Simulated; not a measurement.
**AlFe (Pm-3m): a volume series of phonon spectra**

Which modes of AlFe drive its thermal expansion?

Main program and level: unnamed code; DFT PBEsol, scalar-relativistic, plane waves, PAW.

### Step 1. Set-up

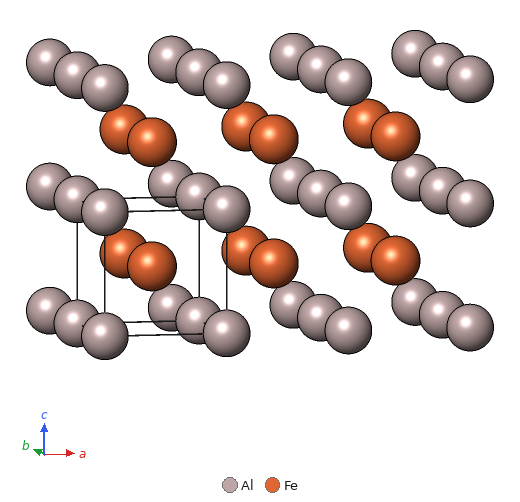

The cell as given, slightly off an axis (aluminium light grey, iron orange). 3×2×2 cells are drawn. Some periodic images of atoms are drawn too.

Coordinates:

```cif
data_structure
_symmetry_space_group_name_H-M 'Pm-3m'
_symmetry_Int_Tables_number 221
_cell_length_a 2.9100
_cell_length_b 2.9100
_cell_length_c 2.9100
_cell_angle_alpha 90.000
_cell_angle_beta 90.000
_cell_angle_gamma 90.000
_cell_volume 24.64
loop_
_atom_site_label
_atom_site_type_symbol
_atom_site_symmetry_multiplicity
_atom_site_Wyckoff_symbol
_atom_site_fract_x
_atom_site_fract_y
_atom_site_fract_z
_atom_site_occupancy
Al1 Al 1 a 0.00000 0.00000 0.00000 1
Fe1 Fe 1 b 0.50000 0.50000 0.50000 1
```

### Step 2. A first coarse run

A cheap single point shows whether the cell is a metal or an insulator and how far it is from rest; that sets the k-mesh and the occupations of what follows.

input.yaml reads:

```yaml
crystal:
  lattice:
    - [2.91, 0.0, 0.0]
    - [0.0, 2.91, 0.0]
    - [0.0, 0.0, 2.91]
  atoms:
    - { symbol: Al, position: [0.0, 0.0, 0.0] }
    - { symbol: Fe, position: [0.5, 0.5, 0.5], spin: 4.0 }
kpoints:
  mp_grid: { grid: [6, 6, 6] }
hamiltonian:
  xc: pbesol
scf:
  occupations: { method: gaussian, width: 0.1 }
  lower_state_search: "off"
output:
  forces: true
  stress: true
  eigenvalues: true
  populations: true
magnetization:
  spin_polarized: true
```

Run with:

```sh
$ dft run input.yaml --threads 4 --pin off --max-ram 8192MiB --backend cpu --events-out ev --progress --plain --runs-dir out
```

Numbers of over 12 decimals in the logs are rounded to 6 here.

The log of the run:

```text
Engine: dft, x86_64-unknown-linux-gnu
Pseudopotentials: kind: paw
Pseudopotential: Al, paw, valence charge 3, recommended cutoff 420 eV (normal), Al.paw
Pseudopotential: Fe, paw, valence charge 16, recommended cutoff 420 eV (normal), Fe.paw
Functional definition: PBEsol
  exchange = pbesol_x
  correlation = pbesol_c
Crystal: 2 atoms, lattice volume = 24.642 Å³
Basis set: ecut = 420 eV, 461 PW (Γ), exchange–correlation on 40×40×40 points (8 copies of the dense FFT grid, shifted against one another)
Bands: 16, of which v1, the nominal top of the filled ones, is band 10 counted from 1 (9 counted from 0)
Symmetry: 48 space group operations
Space group: Pm-3m (ITA 221), of the structure as read, at distance tolerance 2.9e-5 Å
Magnetic group: BNS 221.92 (UNI 1594), of the structure as read, at distance tolerance 2.9e-5 Å
k-points: 20 of 216
Non-local potential: Al, projectors of the file, l = 0: 2, l = 1: 2, l = 2: 1
Non-local potential: Fe, projectors of the file, l = 0: 3, l = 1: 2, l = 2: 3, l = 3: 1
PAW form: soft (Blöchl's): semilocal exchange-correlation on the pseudo side does not see the compensation charge
PAW frozen core: Al, regenerated for the run's functional, and the local potential with it (the file was generated under x = pbe(κ = 0.804, μ = 0.219515), c = pbe(β = 0.066725))
PAW frozen core: Fe, regenerated for the run's functional, and the local potential with it (the file was generated under x = pbe(κ = 0.804, μ = 0.219515), c = pbe(β = 0.066725))
PAW one-centre angular grid: Al, 110 points (default); XC on 64 Gauss nodes
PAW one-centre angular grid: Fe, 590 points (default); XC on 64 Gauss nodes
Initial density: superposition of atomic densities (chi_scale 0.1, normalization cell)
Starting moments: Σ|m| = 4 μB on 1 of 2 sites
Initial wavefunctions: pseudopotential atomic-orbital guess
Functional: x = pbesol(κ = 0.804, μ = 0.123457), c = pbesol(β = 0.046)
iter 1 solved again at ethr=1.41e-3 eV; its pass at ethr=3.10e-3 eV (dr2=2.69e-1 eV) is discarded
SCF iter   1: F=—  HF=-4973.365852 eV  |F-HF|=—  |Δ(HF+E_count)|=         —  Δρ=1.00e-1 (↑1.00e-1 ↓9.22e-2)  dr2=2.68e-1  dr2_m=2.05e0  M=2.353 μB ∫|m|=2.630 μB  β_m=0.30  ethr=1.41e-3  ⟨swp⟩=1.0  Hψ=3822  notcnv=0
Mixer restart at iter 1: flushing history
preconditioner: auto → none  [metal: Δε(μ)=0.056 eV  Ē_g=10.383 eV  σ=0.100 eV  W_gap=0.29  n_scr=6 (ndim 8)  ℏωp=24.8 eV  f_vac=0.000  D(μ)=3.33/eV (n_scr^D=56)  sad-step TF]
spin-set hold released at iteration 1 (the charge has settled, or the pull on large starting moments outlasts its swing): the magnetisation degrees of freedom join the quasi-Newton model from the next iteration; the mixer history was flushed
SCF iter   2: F=—  HF=-4973.537376 eV  |F-HF|=—  |Δ(HF+E_count)|=   1.72e-1  Δρ=8.61e-2 (↑8.61e-2 ↓8.13e-2)  dr2=2.10e-1  dr2_m=1.55e0  M=2.119 μB ∫|m|=2.454 μB  β_m=0.34  ethr=1.41e-3  ⟨swp⟩=2.0  Hψ=818  notcnv=0
SCF iter   3: F=—  HF=-4973.882086 eV  |F-HF|=—  |Δ(HF+E_count)|=   3.45e-1  Δρ=5.07e-2 (↑5.07e-2 ↓1.99e-2)  dr2=2.00e-1  dr2_m=2.69e-1  M=1.537 μB ∫|m|=1.923 μB  β_m=0.48  ethr=1.11e-3  ⟨swp⟩=2.5  Hψ=1073  notcnv=0  defer=5
SCF iter   4: F=—  HF=-4973.998611 eV  |F-HF|=—  |Δ(HF+E_count)|=   1.17e-1  Δρ=2.89e-2 (↑1.58e-2 ↓2.89e-2)  dr2=7.09e-2  dr2_m=8.53e-2  M=0.834 μB ∫|m|=1.173 μB  β_m=0.52  ethr=1.05e-3  ⟨swp⟩=3.1  Hψ=1410  notcnv=0  defer=31
SCF iter   5: F=—  HF=-4974.026456 eV  |F-HF|=—  |Δ(HF+E_count)|=   2.78e-2  Δρ=1.14e-2 (↑1.02e-2 ↓1.14e-2)  dr2=5.66e-3  dr2_m=2.21e-2  M=0.719 μB ∫|m|=0.958 μB  β_m=0.76  ethr=3.73e-4  ⟨swp⟩=1.9  Hψ=916  notcnv=0  defer=31
SCF iter   6: F=—  HF=-4974.045090 eV  |F-HF|=—  |Δ(HF+E_count)|=   1.86e-2  Δρ=1.13e-2 (↑1.13e-2 ↓6.54e-3)  dr2=6.40e-3  dr2_m=1.66e-2  M=0.671 μB ∫|m|=0.741 μB  β_m=0.79  ethr=2.98e-5  ⟨swp⟩=2.0  Hψ=1278  notcnv=0  defer=34
SCF iter   7: F=—  HF=-4974.049454 eV  |F-HF|=—  |Δ(HF+E_count)|=   4.36e-3  Δρ=3.21e-3 (↑3.21e-3 ↓1.12e-3)  dr2=9.51e-4  dr2_m=1.05e-3  M=0.740 μB ∫|m|=0.851 μB  β_m=0.74  ethr=2.98e-5  ⟨swp⟩=2.0  Hψ=950  notcnv=0  defer=52
SCF iter   8: F=—  HF=-4974.049800 eV  |F-HF|=—  |Δ(HF+E_count)|=   3.45e-4  Δρ=2.37e-3 (↑2.37e-3 ↓8.27e-4)  dr2=5.47e-4  dr2_m=5.71e-4  M=0.741 μB ∫|m|=0.845 μB  β_m=0.87  ethr=5.01e-6  ⟨swp⟩=1.0  Hψ=592  notcnv=0  defer=54
SCF iter   9: F=—  HF=-4974.050029 eV  |F-HF|=—  |Δ(HF+E_count)|=   2.29e-4  Δρ=6.05e-4 (↑6.05e-4 ↓1.96e-4)  dr2=3.88e-5  dr2_m=3.56e-5  M=0.738 μB ∫|m|=0.834 μB  β_m=0.93  ethr=2.88e-6  ⟨swp⟩=1.4  Hψ=633  notcnv=0  defer=54
SCF iter  10: F=—  HF=-4974.050062 eV  |F-HF|=—  |Δ(HF+E_count)|=   3.30e-5  Δρ=8.32e-5 (↑8.32e-5 ↓6.47e-5)  dr2=8.67e-8  dr2_m=1.20e-6  M=0.738 μB ∫|m|=0.830 μB  β_m=0.97  ethr=2.04e-7  ⟨swp⟩=1.5  Hψ=663  notcnv=0  defer=54
iter 11 met the thresholds in force, and the SCF goes on: an eigenvalue changes by 1.00 meV, over its tolerance of 0.50 meV (output.eigenvalues, Limitations)
SCF iter  11: F=-4974.050063 eV  HF=-4974.050063 eV  |F-HF|=3.04e-8  |Δ(HF+E_count)|=   5.66e-7  Δρ=7.56e-6 (↑6.56e-6 ↓7.56e-6)  dr2=3.24e-8  dr2_m=3.46e-10  M=0.737 μB ∫|m|=0.830 μB  β_m=0.83  ethr=4.56e-10  ⟨swp⟩=7.7  Hψ=2839  notcnv=0
SCF iter  12: F=-4974.050063 eV  HF=-4974.050063 eV  |F-HF|=8.85e-10  |Δ(HF+E_count)|=   3.66e-9  Δρ=2.83e-6 (↑9.12e-7 ↓2.83e-6)  dr2=1.17e-9  dr2_m=6.62e-10  M=0.737 μB ∫|m|=0.830 μB  ethr=1.70e-10  ⟨swp⟩=2.0  Hψ=1762  notcnv=0
SCF 1 converged in 12 iterations: F = -4974.050063 eV  dr2 = 1.17e-9
  greatest PAW one-centre occupation: 1.001 electrons in one spin orbital (limit 2), on the Fe atom at site 1 (counted from 0), in its partial waves of l = 1
SCF converged after 12 iterations
an eigenvalue changed by more than its tolerance at an iteration that met the thresholds in force, so the SCF went on 1 time: the last check found none over its tolerance
Magnetization: 0.7374 μB (9.8687 up, 9.1313 down)
Absolute magnetization: 0.8298 μB (∫|ρ↑−ρ↓|, with the PAW one-centre terms)
Spin contamination: 0.0084 ħ² per cell (⟨S²⟩ above its minimum at these occupations)
Per-site moments (μB) at R_I (Å): [(-0.024690, 1.039555), (0.764170, 1.039555)]
Free energy (F): -4974.050063 eV
Harris-Foulkes:  -4974.050063 eV  (|F-HF|=8.85e-10)
Internal energy: -4974.040382 eV  (E = F + TS)
E sigma→0 (E₀):  -4974.045222 eV
Entropy (-TS):   -0.009680 eV (-4.840 meV/atom)
Fermi energy:    13.310312 eV
--- Per-component energies (eV) ---
  E_band       = -259.367952
  E_kinetic    = 380.062316
  E_local      = -2784.328928  (includes V_loc(G=0)·N_el)
  E_nonlocal   = 228.133411
  E_hartree    = 1200.336846
  E_xc         = -158.148539
  E_vxc        = -182.709505  (∫ρ·V_xc dr)
  E_paw        = -1789.533505  (= ΣΔE_a)
  E_vpaw       = -301.202108  (= ΣTr[D̂ρ^β])
  E_aug_tail   = 0.000778  (compensation charges beyond the density's cutoff)
  E_ewald      = -2050.761102
  E_core_change = 0.198341  (= ΣΔE_core)
  E_smearing   = -0.009680  (= −TS)
  E_closure    = -0.000000  (closes the sum)
  Σ components = -4974.050063   (vs F -4974.050063, Δ=0.00e0)
--- Forces (eV/Å), atoms counted from 1 ---
  atom   1  Al    -0.00000000     0.00000000     0.00000000
  atom   2  Fe     0.00000000    -0.00000000     0.00000000
  max |Σ_I F_I| component: 5.68e-29 eV/Å
--- Stress (GPa, compression-positive) ---
      -11.120818      -0.000000       0.000000
        0.000000     -11.120818       0.000000
        0.000000      -0.000000     -11.120818
  P = ⅓ Tr σ = -11.1208 GPa (-111.208 kbar)
--- Band table (eV; the first three rows and the last of 40) ---
  k-point 0 ↑: bands = [... 6 lower, 10.9170, 12.9195, 12.9195, 12.9195, 19.4339, 19.4339, 19.4339, 22.4538, ... 2 higher]
  k-point 1 ↑: bands = [... 6 lower, 11.0543, 12.6580, 12.6580, 12.9481, 16.7393, 20.1326, 20.1326, 22.3418, ... 2 higher]
  k-point 2 ↑: bands = [... 6 lower, 11.3480, 12.2120, 12.2120, 13.0057, 14.5391, 21.9112, 21.9112, 22.0693, ... 2 higher]
  k-point 19 ↓: bands = [... 6 lower, 10.2696, 14.2945, 14.2945, 16.2840, 16.2840, 16.2840, 17.1922, 19.4889, ... 2 higher]
--- Löwdin populations: 2 sites ---
  site symbol       q [e]    m [muB]
     0     Al      3.1591    -0.0494
     1     Fe     15.6763     0.7895
  spilling = 0.008661 (of n_electrons = 19.000000)
```

Run time: 0.6 s. Hardware: 4 threads of Intel Xeon 6975P-C (Granite Rapids), shared host; peak memory 0.33 GiB; 1.5 s of CPU time.

In the SCF lines HF is the Harris–Foulkes energy and dr2 the Hartree energy of the density residual, in eV; the loop may stop once dr2 is under the threshold and the program's other checks hold. Hψ counts applications of the Hamiltonian.

Numbers from this step:

| Property | Result |
| --- | --- |
| magnetization | 0.7374 μB |
| absolute magnetization | 0.8298 μB |
| site moments | -0.02469, 0.7642 μB |
| pressure | -11.12 GPa |
| volume per atom | 12.32 Å³ |
| gap on the k-mesh | 0 eV |

Site moment by atom:

| atom | site moment (μB) |
| --- | --- |
| Al1 | -0.025 |
| Fe2 | 0.764 |

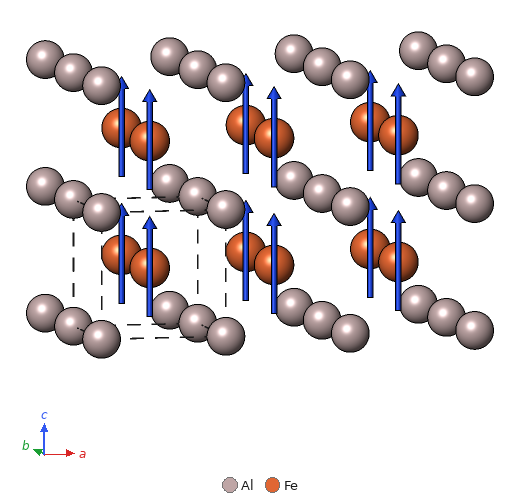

Site moment as arrows, the longest 0.764 μB. Up and down stand for the sign. Arrows give size and sign along the axis of quantisation, drawn up and down the page. 3×2×2 cells are drawn. Some periodic images of atoms are drawn too.

The start is under -11 GPa at this level and looks like a metal on this mesh.

### Step 3. A loose first relaxation

The start is far from rest, so a relaxation with loose thresholds first brings it near the minimum.

input.yaml, the sections that differ from step 2:

```yaml
crystal:
  lattice:
    - [2.91, 0.0, 0.0]
    - [0.0, 2.91, 0.0]
    - [0.0, 0.0, 2.91]
  atoms:
    - { symbol: Al, position: [0.0, 0.0, 0.0] }
    - { symbol: Fe, position: [0.5, 0.5, 0.5], spin: 0.84 }
scf:
  occupations: { method: gaussian, width: 0.1 }
relax:
  adjacent_minimum: "off"
  f_tol: 0.05
  max_steps: 80
  cell: { stress_tol: 0.5 }
# kpoints, hamiltonian, output, magnetization: as in step 2
```

The log of the run:

```text
[...]
Crystal: 2 atoms, lattice volume = 24.642 Å³
Basis set: ecut = 420 eV, 461 PW (Γ), exchange–correlation on 40×40×40 points (8 copies of the dense FFT grid, shifted against one another)
Bands: 14, of which v1, the nominal top of the filled ones, is band 10 counted from 1 (9 counted from 0)
Symmetry: 48 space group operations
[...]
k-points: 20 of 216
[...]
Starting moments: Σ|m| = 0.84 μB on 1 of 2 sites
[...]
SCF iter   1: F=—  HF=-4973.712358 eV  |F-HF|=—  |Δ(HF+E_count)|=         —  Δρ=5.49e-2 (↑5.49e-2 ↓5.20e-2)  dr2=1.68e0  dr2_m=2.36e-2  M=0.743 μB ∫|m|=0.839 μB  β_m=0.30  ethr=3.10e-3  ⟨swp⟩=4.2  Hψ=2634  notcnv=0
[...]
SCF iter  12: F=-4974.050063 eV  HF=-4974.050063 eV  |F-HF|=4.55e-11  |Δ(HF+E_count)|=   4.23e-9  Δρ=3.41e-7 (↑3.41e-7 ↓2.45e-7)  dr2=6.79e-11  dr2_m=1.64e-12  M=0.737 μB ∫|m|=0.830 μB  ethr=2.03e-10  ⟨swp⟩=3.1  Hψ=1881  notcnv=0
SCF 1 converged in 12 iterations: F = -4974.050063 eV  dr2 = 6.79e-11
[...]
relax step   1: F+E_penalty+E_count = -4974.05006259 eV  Δ(F+E_penalty+E_count) = +0.000e0 eV  max|allowed force component| = 6.247e-29 eV/Å  Δτ_max = 0.0000 Å  P = -11.121 GPa  Ω = 24.642 Å³  (12 SCF iters, dr2 threshold 1.00e-7 eV, accepted)
Crystal: 2 atoms, lattice volume = 23.519 Å³
[...]
Starting moments: Σ|m| = 0.84 μB on 1 of 2 sites; this step starts from the density that it was given
[...]
SCF iter  10: F=-4974.103736 eV  HF=-4974.103736 eV  |F-HF|=2.10e-9  |Δ(HF+E_count)|=   1.78e-8  Δρ=1.93e-6 (↑1.40e-6 ↓1.93e-6)  dr2=2.29e-9  dr2_m=3.35e-11  M=0.715 μB ∫|m|=0.796 μB  ethr=1.53e-10  ⟨swp⟩=2.0  Hψ=1673  notcnv=0
SCF 2 converged in 10 iterations: F = -4974.103736 eV  dr2 = 2.29e-9
relax step   2: F+E_penalty+E_count = -4974.10373568 eV  Δ(F+E_penalty+E_count) = -5.367e-2 eV  max|allowed force component| = 2.063e-30 eV/Å  Δτ_max = 0.0000 Å  P = -3.755 GPa  Ω = 23.519 Å³  energy of the carried Pulay correction = +4.979e-4 eV  (10 SCF iters, dr2 threshold 2.00e-7 eV, accepted)
Crystal: 2 atoms, lattice volume = 22.985 Å³
[...]
SCF iter   9: F=-4974.109660 eV  HF=-4974.109660 eV  |F-HF|=1.80e-8  |Δ(HF+E_count)|=   3.03e-8  Δρ=6.75e-6 (↑3.04e-6 ↓6.75e-6)  dr2=1.99e-8  dr2_m=9.76e-10  M=0.697 μB ∫|m|=0.774 μB  ethr=1.37e-10  ⟨swp⟩=1.9  Hψ=1788  notcnv=0
SCF 3 converged in 9 iterations: F = -4974.109660 eV  dr2 = 1.99e-8
relax step   3: F+E_penalty+E_count = -4974.10966027 eV  Δ(F+E_penalty+E_count) = -5.925e-3 eV  max|allowed force component| = 5.407e-30 eV/Å  Δτ_max = 0.0000 Å  P = +0.426 GPa  Ω = 22.985 Å³  energy of the carried Pulay correction = +7.428e-4 eV  (9 SCF iters, dr2 threshold 2.00e-7 eV, accepted)
[...]
SCF iter   6: F=-4974.109141 eV  HF=-4974.109141 eV  |F-HF|=6.33e-10  |Δ(HF+E_count)|=   8.89e-9  Δρ=1.16e-6 (↑7.12e-7 ↓1.16e-6)  dr2=7.31e-10  dr2_m=1.57e-11  M=0.697 μB ∫|m|=0.774 μB  ethr=4.61e-12  ⟨swp⟩=2.0  Hψ=1881  notcnv=0
SCF 4 converged in 6 iterations: F = -4974.109141 eV  dr2 = 7.31e-10
relax step   4: F+E_penalty+E_count = -4974.10914126 eV  Δ(F+E_penalty+E_count) = +5.190e-4 eV  max|allowed force component| = 3.205e-30 eV/Å  Δτ_max = 0.0000 Å  P = +0.393 GPa  Ω = 22.985 Å³  stress off target by 3.93e-1 GPa  SCF on the basis re-selected at this cell (its energy is not comparable with the rows above)  (6 SCF iters)
basis re-selected at this cell: Δ(F+E_penalty+E_count) = +5.190e-4 eV, ΔP = -0.033 GPa vs the last step (what re-selecting the basis moved, of the pressure what is left beyond the Pulay correction that the steps carried, after the strain that the cell walked since its last selection, with what the two solves' SCF thresholds leave and, on support functions, any second-order correction that the steps lacked; it is no m [...]
SCF converged after 6 iterations
Magnetization: 0.6972 μB (9.8486 up, 9.1514 down)
Absolute magnetization: 0.7743 μB (∫|ρ↑−ρ↓|, with the PAW one-centre terms)
[...]
Per-site moments (μB) at R_I (Å): [(-0.019899, 1.015713), (0.714429, 1.015713)]
Free energy (F): -4974.109141 eV
[...]
Internal energy: -4974.099864 eV  (E = F + TS)
E sigma→0 (E₀):  -4974.104502 eV
Entropy (-TS):   -0.009278 eV (-4.639 meV/atom)
Fermi energy:    14.405159 eV
[...]
--- Stress (GPa, compression-positive) ---
        0.392920      -0.000000      -0.000000
        0.000000       0.392920       0.000000
       -0.000000       0.000000       0.392920
  P = ⅓ Tr σ = 0.3929 GPa (3.929 kbar)
--- Band table (eV; the first three rows and the last of 40) ---
  k-point 0 ↑: bands = [... 6 lower, 11.8345, 14.1055, 14.1055, 14.1055, 20.9789, 20.9789, 20.9789, 23.9528]
  k-point 1 ↑: bands = [... 6 lower, 11.9877, 13.8163, 13.8163, 14.1377, 18.1854, 21.7144, 21.7144, 23.7901]
  k-point 2 ↑: bands = [... 6 lower, 12.3175, 13.3245, 13.3245, 14.2029, 15.8850, 23.3998, 23.5631, 23.5631]
  k-point 19 ↓: bands = [... 6 lower, 11.1419, 15.5165, 15.5165, 17.5152, 17.5152, 17.5152, 18.9990, 21.0860]
--- Relaxed structure (3 steps of the walk, 3 accepted, 1 SCFs on fresh bases) ---
  F+E_penalty+E_count = -4974.10914126 eV   max|allowed force component| = 3.205e-30 eV/Å   (the final SCF, on the basis selected at the relaxed cell)
  cell:  # Å, volume = 22.9852 Å³
    - [2.843258, 0, 0]
    - [0, 2.843258, 0.0]
    - [0, 0.0, 2.843258]
  atoms:
    - { symbol: Al, position: [0, 0, 0] }
    - { symbol: Fe, position: [0.5, 0.5, 0.5] }
--- Löwdin populations: 2 sites ---
  site symbol       q [e]    m [muB]
     0     Al      3.1184    -0.0415
     1     Fe     15.7166     0.7413
  spilling = 0.008685 (of n_electrons = 19.000000)
```

Wall time 1.7 s (4 threads); peak memory 0.36 GiB.

Step by step:

| step | energy less that of the first step (eV) | largest force component (eV/Å) | pressure (GPa) | volume (Å³) |
| --- | --- | --- | --- | --- |
| 1 | 0.0000 | 0.0000 | -11.12 | 24.64 |
| 2 | -0.0537 | 0.0000 | -3.75 | 23.52 |
| 3 | -0.0596 | 0.0000 | 0.43 | 22.99 |
| 4* | -0.0591 | 0.0000 | 0.39 | 22.99 |

Relaxation steps marked * repeat the geometry before them on a plane-wave basis chosen anew for their cell, so energy and pressure can jump there.

The run keeps the 48 symmetry operations that it works with, so distortions that break them were not tested.

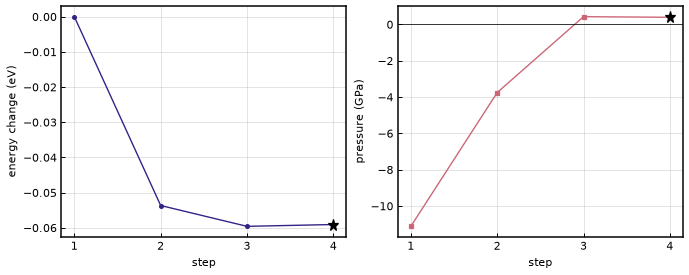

Energy and pressure along the relaxation. Stars mark steps on a basis chosen anew.

| conventional cell, symmetrised | before | after | change |
| --- | --- | --- | --- |
| a (Å) | 2.910 | 2.843 | -2.3 % |
| b (Å) | 2.910 | 2.843 | -2.3 % |
| c (Å) | 2.910 | 2.843 | -2.3 % |
| volume (Å³/atom) | 12.32 | 11.49 | -6.7 % |

The relaxed structure:

```
Al Fe
1.0
     2.84326    0.00000    0.00000
     0.00000    2.84326    0.00000
     0.00000    0.00000    2.84326
Al Fe
1 1
Direct
  0.00000 0.00000 0.00000
  0.50000 0.50000 0.50000
```

This step gave:

```yaml
magnetization: 0.6972 μB
absolute_magnetization: 0.7743 μB
site_moments: -0.01990, 0.7144 μB
pressure: 0.3929 GPa
volume_per_atom: 11.49 Å³
```

Site moment by atom:

| atom | site moment (μB) |
| --- | --- |
| Al1 | -0.020 |
| Fe2 | 0.714 |

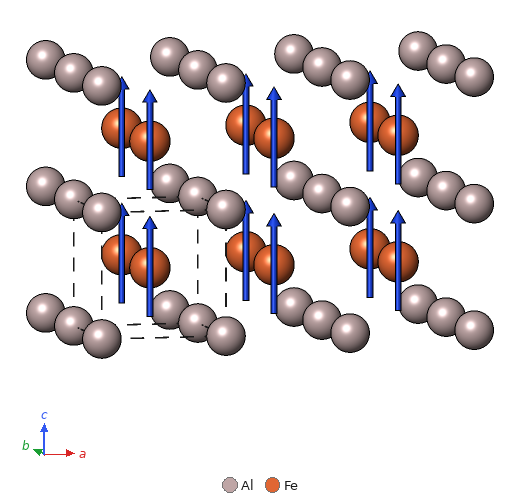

Site moment as arrows, the longest 0.714 μB. Up and down stand for the sign. Arrows give size and sign along the axis of quantisation, drawn up and down the page. 3×2×2 cells are drawn. Some periodic images of atoms are drawn too.

The relaxation ends with a pressure of 0.39 GPa.

### Step 4. Finding the static equilibrium

The vibrations must be taken about the equilibrium of this functional, not about the starting cell, so the structure is relaxed.

input.yaml, the sections that differ from step 3:

```yaml
crystal:
  lattice:
    - [2.8432578876, 0.0, 0.0]
    - [0.0, 2.8432578876, 0.0]
    - [0.0, 0.0, 2.8432578876]
  atoms:
    - { symbol: Al, position: [0.0, 0.0, 0.0] }
    - { symbol: Fe, position: [0.5, 0.5, 0.5], spin: 0.79 }
kpoints:
  mp_grid: { grid: [14, 14, 14] }
relax:
  adjacent_minimum: "off"
  f_tol: 0.005
  max_steps: 80
  cell: { stress_tol: 0.05 }
# hamiltonian, scf, output, magnetization: as in step 3
```

The log of the run:

```text
[...]
Crystal: 2 atoms, lattice volume = 22.985 Å³
Basis set: ecut = 420 eV, 461 PW (Γ), exchange–correlation on 40×40×40 points (8 copies of the dense FFT grid, shifted against one another)
Bands: 14, of which v1, the nominal top of the filled ones, is band 10 counted from 1 (9 counted from 0)
Symmetry: 48 space group operations
[...]
cell:  # Å, volume = 23.0277 Å³
    - [2.845008, 0, 0.0]
    - [0, 2.845008, 0.0]
    - [0.0, 0.0, 2.845008]
  atoms:
    - { symbol: Al, position: [0, 0, 0] }
    - { symbol: Fe, position: [0.5, 0.5, 0.5] }
--- Löwdin populations: 2 sites ---
  site symbol       q [e]    m [muB]
     0     Al      3.1239    -0.0527
     1     Fe     15.7169     0.7117
  spilling = 0.008376 (of n_electrons = 19.000000)
[key lines of the parts left out:]
SCF converged after 7 iterations
Magnetization: 0.6588 μB (9.8294 up, 9.1706 down)
Free energy (F): -4974.097353 eV
Fermi energy:    14.439013 eV
P = ⅓ Tr σ = -0.0003 GPa (-0.003 kbar)
```

Wall time 5.4 s (4 threads); peak memory 0.44 GiB; 17 s of CPU time.

Little changed from the start: no atom moved by 0.005 Å and no cell edge by 0.1 %.

Numbers from this step:

- magnetization: 0.6588 μB
- absolute magnetization: 0.7433 μB
- site moments: -0.02255, 0.6825 μB
- pressure: -2.60e-4 GPa
- volume per atom: 11.51 Å³

(Continued in part 2 of 4.)

[Logs are printed without paths, hosts, clocks, repeated set-up lines and the standing remarks that a program may print on its own settings, such as how far it seeks lower states.]

[Hosts, paths, dates, database ids (printed as entryN), source tags and the programs' standing remarks are cut or masked in the printed files.]

[A step with changed settings may run another functional than the one named; its input shows which.]

[Pressures of single members of a volume series are the stress at the run's cutoff; with an incomplete basis they can lie off −dE/dV of the same runs, and they are not shown converged.]
